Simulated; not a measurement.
# Energy cuts through the bands of monolayer 1T-TiO₂

A single sheet of 1T-TiO₂, cut from the crystal (space group R3̄m), with relaxed atoms (a = 2.995 Å in the plane). On the left, the states along lines of the zone; on the right, cuts at fixed wave vector, each scaled to its own maximum. Taken from an LDA calculation by the program (a plane-wave cutoff of 420 eV and 12 × 12 × 1 k-points). Zero is the highest filled state on the path.

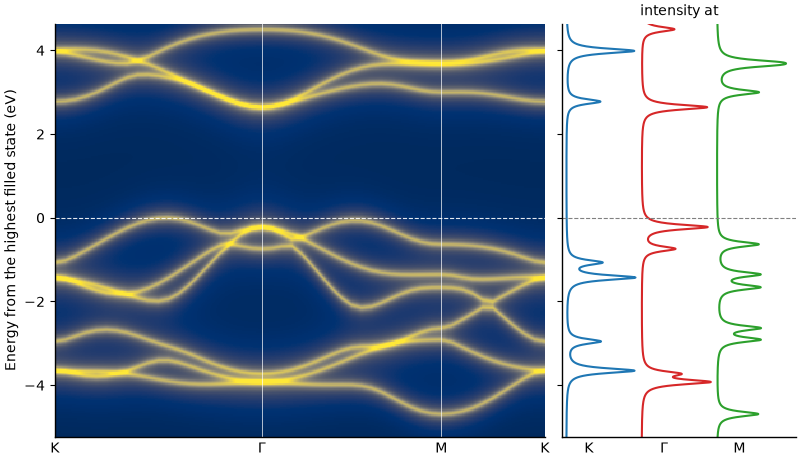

## Questions

1. At which energies does the curve at M peak, counting down from zero?
2. Is this a metal or does it have a gap?

## Answers

1. At −0.63 and −1.35 eV (and deeper ones).
2. The highest filled state on the path lies between Γ and K, about 45 % of the way from Γ, the lowest empty one at Γ: an indirect gap of 2.64 eV, with 2.86 eV for the smallest vertical step, at Γ.

For this picture levels are drawn 140 meV wide (full width at half height), and joined by number between the computed points, so a crossing can look like a narrow gap; bright means much weight. Intensities here are pure spectral weight; light polarisation and matrix elements would change them. Photoemission itself sees only the part below zero. TiO₂ itself normally takes another structure. Gaps from this functional are too small as a rule. Spin–orbit coupling is left out.

Run time: 2.2 s on 4 threads of Intel Xeon Platinum 8488C (Sapphire Rapids), shared host (SCF, states at listed k-points, fields at the nuclei and DOS, LDA, TiO2, 3 atoms, k-mesh 12×12×1, cutoff 420 eV).
